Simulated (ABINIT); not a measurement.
# A GW chain in ABINIT: BeTe (F-43m), part 2 of 3

How does a plane-wave GW calculation on BeTe (F-43m) run from the first input to the gap?

ABINIT 10.8.3; PBE and many-body steps on it, plane waves. Known limits of the many-body steps: not at the basis limit; screening head approximate; coarse k mesh.

So far. Step 2 (Ground state): The gap is indirect, with the least direct gap 1.58 eV higher.

## 3. Bands along the symmetry lines

Level of this step: DFT, PBE with spin-orbit coupling, plane waves, norm-conserving pseudopotentials (ABINIT).

The cheap functional maps the bands first; the places of the edges decide which points the dearer methods must see.

Input file run.abi:

```
acell 3*1.0 Angstrom
rprim 
  -0.000000000000 2.831458787600 2.831458787600
  2.831458787600 0.000000000000 2.831458787600
  2.831458787600 2.831458787600 0.000000000000
ntypat 2
znucl 4 52
natom 2
typat 1 2
xred 
  0.000000000000 0.000000000000 0.000000000000
  0.750000000000 0.750000000000 0.750000000000
pp_dirpath "pseudos"
pseudos "Be.upf, Te.upf"
ecut 49
nspinor 2
iscf -2
irdden 1
kptopt 0
nkpt 26
kpt 
  0.00000000 0.00000000 0.00000000
  -0.12500000 -0.12500000 0.00000000
  -0.25000000 -0.25000000 0.00000000
  -0.37500000 -0.37500000 0.00000000
  -0.50000000 -0.50000000 0.00000000
  -0.46875000 -0.46875000 0.06250000
  -0.43750000 -0.43750000 0.12500000
  -0.40625000 -0.40625000 0.18750000
  -0.37500000 -0.37500000 0.25000000
  -0.37500000 0.00000000 0.37500000
  -0.28125000 0.00000000 0.28125000
  -0.18750000 0.00000000 0.18750000
  -0.09375000 0.00000000 0.09375000
  0.00000000 0.00000000 0.00000000
  0.00000000 0.00000000 0.12500000
  0.00000000 0.00000000 0.25000000
  0.00000000 0.00000000 0.37500000
  -0.00000000 -0.00000000 0.50000000
  -0.12500000 -0.06250000 0.43750000
  -0.25000000 -0.12500000 0.37500000
  -0.37500000 -0.18750000 0.31250000
  -0.50000000 -0.25000000 0.25000000
  -0.50000000 -0.31250000 0.18750000
  -0.50000000 -0.37500000 0.12500000
  -0.50000000 -0.43750000 0.06250000
  -0.50000000 -0.50000000 0.00000000
istwfk *1
nband 44
nbdbuf 6
tolwfr 1e-08
nstep 40
prtwf 0
prtvol 0
indata_prefix "in"
outdata_prefix "out"
tmpdata_prefix "tmp"
```

Command:

```console
> OMP_NUM_THREADS=1 mpirun -n 8 abinit run.abi > log
```

Numbers of over 12 decimals in the logs are rounded to 6 here.

The program printed:

```text
.Version 10.8.3 of ABINIT. v10.8.2 released Aug 2026.

 Symmetries : space group F-4 3 m (#216); Bravais cF (face-center cubic)
[... echo of the input left out ...]
== DATASET  1 ==================================================================
-   mpi_nproc: 8, omp_nthreads: 1 (-1 if OMP is not activated)

--- !DatasetInfo
iteration_state: {dtset: 1, }
dimensions: {natom: 2, nkpt: 26, mband: 44, nsppol: 1, nspinor: 2, nspden: 1, mpw: 5044, }
cutoff_energies: {ecut:  49.0, pawecutdg:  -1.0, }
electrons: {nelect:   2.80000000E+01, charge:   0.00000000E+00, occopt:   1.00000000E+00, tsmear:   1.00000000E-02, }

 Real(R)+Recip(G) space primitive vectors, cartesian coordinates (Bohr,Bohr^-1):
 R(1)=  0.0000000  5.3506816  5.3506816  G(1)= -0.0934460  0.0934460  0.0934460
 R(2)=  5.3506816  0.0000000  5.3506816  G(2)=  0.0934460 -0.0934460  0.0934460
 R(3)=  5.3506816  5.3506816  0.0000000  G(3)=  0.0934460  0.0934460 -0.0934460
 Unit cell volume ucvol=  3.0637783E+02 bohr^3
 Angles (23,13,12)=  6.00000000E+01  6.00000000E+01  6.00000000E+01 degrees

 getcut: wavevector=  0.0000  0.0000  0.0000  ngfft=  48  48  48
         ecut(hartree)=     49.000   => boxcut(ratio)=   2.01305

--- Pseudopotential description ------------------------------------------------
- Be Generated using ONCVPSP code by D. R. Hamann
-  4.00000   4.00000  180506                  znucl, zion, pspdat
12 -101130 1 -1 1358                          pspcod,pspxc,lmax,lloc,mmax
     nproj     2     2     0     0
     spin-orbit psp
        nprojso     3     0     0
  pspatm : epsatm=    2.91773363
         --- l  ekb(1:nproj) -->
             0   -8.382669   -2.922455
             1   -3.167448   -0.761539
  spin-orbit 1    0.002504   -0.000746    0.000303
 pspatm: atomic psp has been read  and splines computed

- Te Generated using ONCVPSP code by D. R. Hamann
- 52.00000  24.00000  180506                  znucl, zion, pspdat
12 -101130 2 -1 1324                          pspcod,pspxc,lmax,lloc,mmax
     nproj     2     4     2     0
     spin-orbit psp
        nprojso     4     4     0
  pspatm : epsatm=   29.25368682
         --- l  ekb(1:nproj) -->
             0   -0.390379    9.116819
             1    3.247198   -0.734078    0.001154   -0.000653
[...]
spin-orbit 1    0.640020   -0.070179    0.052920   -0.003021
  spin-orbit 2    0.069297    0.023186   -0.000392   -0.000053
 pspatm: atomic psp has been read  and splines computed

--------------------------------------------------------------------------------

================================================================================
 prteigrs : about to open file out_EIG
 Non-SCF case, kpt    1 (  0.00000  0.00000  0.00000), residuals and eigenvalues=
  4.92E-09  5.73E-09  4.46E-09  6.19E-09  2.04E-09  2.62E-09  4.66E-09  7.49E-09
  9.19E-10  8.83E-09  9.74E-10  1.97E-09  3.41E-09  6.48E-09  2.76E-09  6.46E-09
[...]
6.4242E-01  6.4274E-01
 Non-SCF case, kpt    3 ( -0.25000 -0.25000  0.00000), residuals and eigenvalues=
[...]
1.72E-08  6.59E-08  1.69E-06  4.41E-06
[...]
6.9959E-01  7.0032E-01
[...]
Non-SCF case, kpt   25 ( -0.50000 -0.43750  0.06250), residuals and eigenvalues=
[...]
7.0793E-01  7.1558E-01
 Non-SCF case, kpt   26 ( -0.50000 -0.50000  0.00000), residuals and eigenvalues=
[...]
3.0450E-01  3.0450E-01  5.5275E-01  5.5275E-01  5.6585E-01  5.6585E-01
  6.2878E-01  6.2878E-01  6.7727E-01  6.7729E-01  7.0621E-01  7.0645E-01
  7.0771E-01  7.0788E-01

--- !ResultsGS
iteration_state: {dtset: 1, }
comment   : Summary of ground state results
lattice_vectors:
- [ -0.0000000,   5.3506816,   5.3506816, ]
- [  5.3506816,   0.0000000,   5.3506816, ]
- [  5.3506816,   5.3506816,   0.0000000, ]
lattice_lengths: [   7.56701,    7.56701,    7.56701, ]
lattice_angles: [ 60.000,  60.000,  60.000, ] # degrees, (23, 13, 12)
lattice_volume:   3.0637783E+02
convergence: {deltae:  0.000E+00, res2:  0.000E+00, residm:  9.985E-09, diffor:  0.000E+00, }
etotal    :  -2.95276172E+02
entropy   :   0.00000000E+00
fermie    :   2.15724692E-01
cartesian_stress_tensor: null
pressure_GPa: null
xred      :
- [  0.0000E+00,   0.0000E+00,   0.0000E+00, Be]
- [  7.5000E-01,   7.5000E-01,   7.5000E-01, Te]
cartesian_forces: null
force_length_stats: {min: null, max: null, mean: null, }

 Integrated electronic density in atomic spheres:
 ------------------------------------------------
 Atom  Sphere_radius  Integrated_density
[...]
================================================================================

 ----iterations are completed or convergence reached----

 Mean square residual over all n,k,spin=   43.733E-10; max=  99.853E-10
 reduced coordinates (array xred) for    2 atoms
       0.000000000000      0.000000000000      0.000000000000
       0.750000000000      0.750000000000      0.750000000000

 cartesian coordinates (angstrom) at end:
[...]
length scales=  1.889726125908  1.889726125908  1.889726125908 bohr
              =  1.000000000000  1.000000000000  1.000000000000 angstroms
 prteigrs : about to open file out_EIG
 Eigenvalues (hartree) for nkpt=  26  k points:
 kpt#   1, nband= 44, wtk=  1.00000, kpt=  0.0000  0.0000  0.0000 (reduced coord)
[...]
kpt#   2, nband= 44, wtk=  1.00000, kpt= -0.1250 -0.1250  0.0000 (reduced coord)
[...]
kpt#   3, nband= 44, wtk=  1.00000, kpt= -0.2500 -0.2500  0.0000 (reduced coord)
[...]
kpt#  25, nband= 44, wtk=  1.00000, kpt= -0.5000 -0.4375  0.0625 (reduced coord)
[...]
0.69217    0.69266    0.70793    0.71558
 kpt#  26, nband= 44, wtk=  1.00000, kpt= -0.5000 -0.5000  0.0000 (reduced coord)
[...]
0.10294    0.10294    0.11744    0.11744    0.27947    0.27947    0.30450    0.30450
   0.55275    0.55275    0.56585    0.56585    0.62878    0.62878    0.67727    0.67729
   0.70621    0.70645    0.70771    0.70788

== END DATASET(S) ==============================================================
================================================================================

 -outvars: echo values of variables after computation  --------
            nband          44
             nkpt          26
          spgroup         216
 [... the other variables as echoed above ...]

 Calculation completed.
```

Elapsed: 58 s, on 8 MPI ranks of Arm Neoverse N1, shared host; peak memory 0.73 GiB; 7.7 min of CPU time.

Numbers from this step:

```yaml
gap: 1.735 eV
k_of_the_valence_top: 0, 0, 0
k_of_the_conduction_bottom: -0.5, -0.5, 0
least_direct_gap: 3.319 eV
```

The gap is 1.735 eV, as in the run before at this level.

The electronic bands at the labelled points (eV, zero at the top of the highest filled band):

```tsv
point	band 25	band 26	band 27	band 28	band 29	band 30	band 31	band 32
Γ	0.00	0.00	0.00	0.00	3.32	3.32	3.38	3.38
X	-3.07	-3.07	-2.67	-2.67	1.73	1.73	2.42	2.42
U	-4.24	-3.94	-2.46	-2.44	2.44	2.47	4.93	5.04
jump to K	-4.24	-3.94	-2.46	-2.44	2.44	2.47	4.93	5.04
Γ	0.00	0.00	0.00	0.00	3.32	3.32	3.38	3.38
L	-1.66	-1.66	-1.15	-1.15	2.76	2.76	4.30	4.30
W	-4.18	-3.72	-3.40	-3.34	4.95	4.99	5.27	5.27
X	-3.07	-3.07	-2.67	-2.67	1.73	1.73	2.42	2.42
```

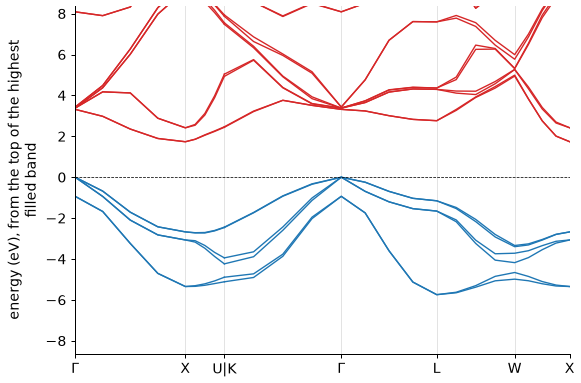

Electronic bands along the path; lines of filled and empty bands in two colours.

## 4. Empty states on the mesh, 4×4×4 mesh, 224 bands

The sums over transitions need many empty states on a uniform mesh; this step solves for them.

Input file run.abi:

```
acell 3*1.0 Angstrom
rprim 
  -0.000000000000 2.831458787600 2.831458787600
  2.831458787600 0.000000000000 2.831458787600
  2.831458787600 2.831458787600 0.000000000000
ntypat 2
znucl 4 52
natom 2
typat 1 2
xred 
  0.000000000000 0.000000000000 0.000000000000
  0.750000000000 0.750000000000 0.750000000000
pp_dirpath "pseudos"
pseudos "Be.upf, Te.upf"
ecut 49
nspinor 2
ngkpt 4 4 4
nshiftk 1
shiftk 0 0 0
kptopt 1
chksymbreak 0
iscf -2
irdden 1
istwfk *1
nband 224
nbdbuf 20
tolwfr 1e-09
nstep 60
prtvol 0
indata_prefix "in"
outdata_prefix "out"
tmpdata_prefix "tmp"
```

The program printed:

```text
.Version 10.8.3 of ABINIT. v10.8.2 released Aug 2026.

 Symmetries : space group F-4 3 m (#216); Bravais cF (face-center cubic)
[... echo of the input left out ...]
== DATASET  1 ==================================================================
-   mpi_nproc: 8, omp_nthreads: 1 (-1 if OMP is not activated)

--- !DatasetInfo
iteration_state: {dtset: 1, }
dimensions: {natom: 2, nkpt: 8, mband: 224, nsppol: 1, nspinor: 2, nspden: 1, mpw: 5044, }
cutoff_energies: {ecut:  49.0, pawecutdg:  -1.0, }
electrons: {nelect:   2.80000000E+01, charge:   0.00000000E+00, occopt:   1.00000000E+00, tsmear:   1.00000000E-02, }

 Real(R)+Recip(G) space primitive vectors, cartesian coordinates (Bohr,Bohr^-1):
 R(1)=  0.0000000  5.3506816  5.3506816  G(1)= -0.0934460  0.0934460  0.0934460
 R(2)=  5.3506816  0.0000000  5.3506816  G(2)=  0.0934460 -0.0934460  0.0934460
 R(3)=  5.3506816  5.3506816  0.0000000  G(3)=  0.0934460  0.0934460 -0.0934460
 Unit cell volume ucvol=  3.0637783E+02 bohr^3
 Angles (23,13,12)=  6.00000000E+01  6.00000000E+01  6.00000000E+01 degrees

 getcut: wavevector=  0.0000  0.0000  0.0000  ngfft=  48  48  48
         ecut(hartree)=     49.000   => boxcut(ratio)=   2.01305

--- Pseudopotential description ------------------------------------------------
- Be Generated using ONCVPSP code by D. R. Hamann
-  4.00000   4.00000  180506                  znucl, zion, pspdat
12 -101130 1 -1 1358                          pspcod,pspxc,lmax,lloc,mmax
     nproj     2     2     0     0
     spin-orbit psp
        nprojso     3     0     0
  pspatm : epsatm=    2.91773363
         --- l  ekb(1:nproj) -->
             0   -8.382669   -2.922455
             1   -3.167448   -0.761539
  spin-orbit 1    0.002504   -0.000746    0.000303
 pspatm: atomic psp has been read  and splines computed

- Te Generated using ONCVPSP code by D. R. Hamann
- 52.00000  24.00000  180506                  znucl, zion, pspdat
12 -101130 2 -1 1324                          pspcod,pspxc,lmax,lloc,mmax
     nproj     2     4     2     0
     spin-orbit psp
        nprojso     4     4     0
  pspatm : epsatm=   29.25368682
         --- l  ekb(1:nproj) -->
             0   -0.390379    9.116819
             1    3.247198   -0.734078    0.001154   -0.000653
[...]
spin-orbit 1    0.640020   -0.070179    0.052920   -0.003021
  spin-orbit 2    0.069297    0.023186   -0.000392   -0.000053
 pspatm: atomic psp has been read  and splines computed

--------------------------------------------------------------------------------

================================================================================
 prteigrs : about to open file out_EIG
 Non-SCF case, kpt    1 (  0.00000  0.00000  0.00000), residuals and eigenvalues=
  3.42E-10  5.46E-10  3.89E-10  5.09E-10  4.33E-10  6.03E-10  6.17E-10  8.71E-10
  1.28E-10  6.22E-10  2.17E-10  3.53E-10  4.07E-10  4.48E-10  2.98E-10  5.40E-10
  3.34E-10  4.01E-10  4.47E-10  6.74E-10  1.26E-10  2.22E-10  1.34E-10  3.87E-10
[...]
-5.6280E+00 -5.6280E+00 -4.0411E+00 -4.0411E+00 -3.6844E+00 -3.6844E+00
 -3.6844E+00 -3.6844E+00 -3.4840E+00 -3.4840E+00 -1.1555E+00 -1.1555E+00
 -1.1555E+00 -1.1555E+00 -1.1019E+00 -1.1019E+00 -1.1016E+00 -1.1016E+00
[...]
3.2883E+00  3.2883E+00  3.2883E+00  3.2883E+00  3.3441E+00  3.3441E+00
  3.3441E+00  3.3442E+00  3.3593E+00  3.3595E+00  3.3766E+00  3.3774E+00
  3.3802E+00  3.3838E+00
 prteigrs : prtvol=0 or 1, do not print more k-points.

--- !ResultsGS
iteration_state: {dtset: 1, }
comment   : Summary of ground state results
lattice_vectors:
- [ -0.0000000,   5.3506816,   5.3506816, ]
- [  5.3506816,   0.0000000,   5.3506816, ]
- [  5.3506816,   5.3506816,   0.0000000, ]
lattice_lengths: [   7.56701,    7.56701,    7.56701, ]
lattice_angles: [ 60.000,  60.000,  60.000, ] # degrees, (23, 13, 12)
lattice_volume:   3.0637783E+02
convergence: {deltae:  0.000E+00, res2:  0.000E+00, residm:  9.942E-10, diffor:  0.000E+00, }
etotal    :  -2.95276172E+02
entropy   :   0.00000000E+00
fermie    :   2.15724692E-01
cartesian_stress_tensor: null
pressure_GPa: null
xred      :
- [  0.0000E+00,   0.0000E+00,   0.0000E+00, Be]
- [  7.5000E-01,   7.5000E-01,   7.5000E-01, Te]
cartesian_forces: null
force_length_stats: {min: null, max: null, mean: null, }

 Integrated electronic density in atomic spheres:
 ------------------------------------------------
 Atom  Sphere_radius  Integrated_density
[...]
================================================================================

 ----iterations are completed or convergence reached----

 Mean square residual over all n,k,spin=   36.628E-11; max=  99.422E-11
 reduced coordinates (array xred) for    2 atoms
       0.000000000000      0.000000000000      0.000000000000
       0.750000000000      0.750000000000      0.750000000000

 cartesian coordinates (angstrom) at end:
    1      0.000000     0.000000     0.000000
    2      4.247188     4.247188     4.247188
 length scales=  1.889726125908  1.889726125908  1.889726125908 bohr
              =  1.000000000000  1.000000000000  1.000000000000 angstroms
 prteigrs : about to open file out_EIG
 Eigenvalues (hartree) for nkpt=   8  k points:
 kpt#   1, nband=224, wtk=  0.01563, kpt=  0.0000  0.0000  0.0000 (reduced coord)
[...]
3.28830    3.28830    3.28830    3.28830    3.28830    3.28830    3.34409    3.34409
   3.34413    3.34415    3.35927    3.35953    3.37661    3.37739    3.38023    3.38377
 prteigrs : prtvol=0 or 1, do not print more k-points.

== END DATASET(S) ==============================================================
================================================================================

 -outvars: echo values of variables after computation  --------
            nband         224
             nkpt           8
          spgroup         216
 [... the other variables as echoed above ...]

 Calculation completed.
```

Run time: 4 min. Hardware: 8 MPI ranks; peak memory 0.88 GiB.

This step gave:

```yaml
gap: 1.735 eV
k_of_the_valence_top: 0, 0, 0
k_of_the_conduction_bottom: 0.5, 0.5, 0
least_direct_gap: 3.319 eV
k_points_computed: 8
lowest_point_of_the_top_converged_band_above_the_valence_top: 79.3440 eV
```

On this mesh the gap is 1.735 eV.

## 5. Screening, 4×4×4 mesh, 204 bands, screening to 149.7 eV

The RPA dielectric matrix is built and inverted for each q.

This step: RPA screening on PBE with spin-orbit coupling, plane waves, norm-conserving pseudopotentials.

run.abi, as its differences from that of step 4:

```diff
@@ -21,10 +21,11 @@
 chksymbreak 0
-iscf -2
-irdden 1
 istwfk *1
-nband 224
-nbdbuf 20
-tolwfr 1e-09
-nstep 60
-prtvol 0
+occopt 1
+irdwfk 1
+optdriver 3
+nband 204
+ecuteps 5.5
+inclvkb 0
+awtr 1
+symchi 1
 indata_prefix "in"
```

The program printed:

```text
.Version 10.8.3 of ABINIT. v10.8.2 released Aug 2026.

 Symmetries : space group F-4 3 m (#216); Bravais cF (face-center cubic)
[... echo of the input left out ...]
== DATASET  1 ==================================================================
-   mpi_nproc: 8, omp_nthreads: 1 (-1 if OMP is not activated)

--- !DatasetInfo
iteration_state: {dtset: 1, }
dimensions: {natom: 2, nkpt: 8, mband: 204, nsppol: 1, nspinor: 2, nspden: 1, mpw: 5044, }
cutoff_energies: {ecut:  49.0, pawecutdg:  -1.0, }
electrons: {nelect:   2.80000000E+01, charge:   0.00000000E+00, occopt:   1.00000000E+00, tsmear:   1.00000000E-02, }

 SCREENING: Calculation of the susceptibility and dielectric matrices

 Based on a program developped by R.W. Godby, V. Olevano, G. Onida, and L. Reining.
 Incorporated in ABINIT by V. Olevano, G.-M. Rignanese, and M. Torrent.
.Using double precision arithmetic ; gwpc =  8

[... cell and pseudopotentials left out ...]
--------------------------------------------------------------------------------

 ==== K-mesh for the wavefunctions ====
 Number of points in the irreducible wedge :     8
[... list of points left out ...]
 Together with 24 symmetry operations and time-reversal symmetry
 yields    64 points in the full Brillouin Zone.

 ==== Q-mesh for the screening function ====
 Number of points in the irreducible wedge :     8
[... list of points left out ...]
 Together with 24 symmetry operations and time-reversal symmetry
 yields    64 points in the full Brillouin Zone.

 setmesh: FFT mesh size selected  =    32x   32x   32
          total number of points  =        32768

 vcoul_init : cutoff-mode = AUXILIARY_FUNCTION
 q-points for optical limit:   1
     1)      0.000010    0.000020    0.000030

- screening: taking advantage of time-reversal symmetry
- Maximum band index for partially occupied states nbvw = 28
- Remaining bands to be divided among processors   nbcw = 176
- Number of bands treated by each node ~22

 Number of electrons calculated from density =   28.0000; Expected =   28.0000
 average of density, n =  0.091390
 r_s =    1.3772
 omega_plasma =   29.1612 [eV]

 calculating chi0 at frequencies [eV] :
  1    0.000000E+00    0.000000E+00
  2    0.000000E+00    2.916124E+01

--------------------------------------------------------------------------------
  q-point number  1        q = ( 0.000000, 0.000000, 0.000000) [r.l.u.]
--------------------------------------------------------------------------------
[... chi0 elements left out ...]
 For q-point:  0.000010 0.000020 0.000030
  dielectric constant =   9.4480
  dielectric constant without local fields =  10.8474

  Average fulfillment of the sum rule on Im[epsilon] for q-point    1 :     60.49  [%]
[... wings left out ...]
  q-point number  2        q = ( 0.250000, 0.000000, 0.000000) [r.l.u.]
--------------------------------------------------------------------------------
[... chi0 elements left out ...]
  Average fulfillment of the sum rule on Im[epsilon] for q-point    2 :     72.26  [%]

 [... 6 further q-points ...]
```

Run time: 8.2 min. Hardware: 8 MPI ranks; peak memory 4.3 GiB; 63 min of CPU time.

This step gave:

- ε∞ with local fields, on this mesh, along the program's q direction: 9.448
- the same without local fields: 10.85
- plasma frequency: 29.16 eV
- plane waves in the screening matrix: 169

Local fields lower ε∞ by 13 %. On a Γ-centred mesh this coarse the value itself is usually too large, while a short band sum pulls it down.

(Part 2 of 3 ends here.)

[Paths, hosts, dates, memory and timing lines, banners, echoed tables and standing remarks are left out of the program output.]

[Logs are printed without paths, hosts, clocks, repeated set-up lines and the standing remarks that a program may print on its own settings, such as how far it seeks lower states.]

[Runs of the session that timed out or met a known fault of the program may be left out.]

[Hosts, paths, dates, database ids (printed as entryN), source tags and the programs' standing remarks are cut or masked in the printed files.]

[G0W0 gaps are taken among the corrected bands and points alone; a level outside them can change the order at an edge.]

[Where the unnamed code stands beside ABINIT at settings called matched, ABINIT's density can come from a denser mesh and the files from another edition; pairs whose starting gaps differed by over 0.03 eV were left out, so agreement reads better than it is.]
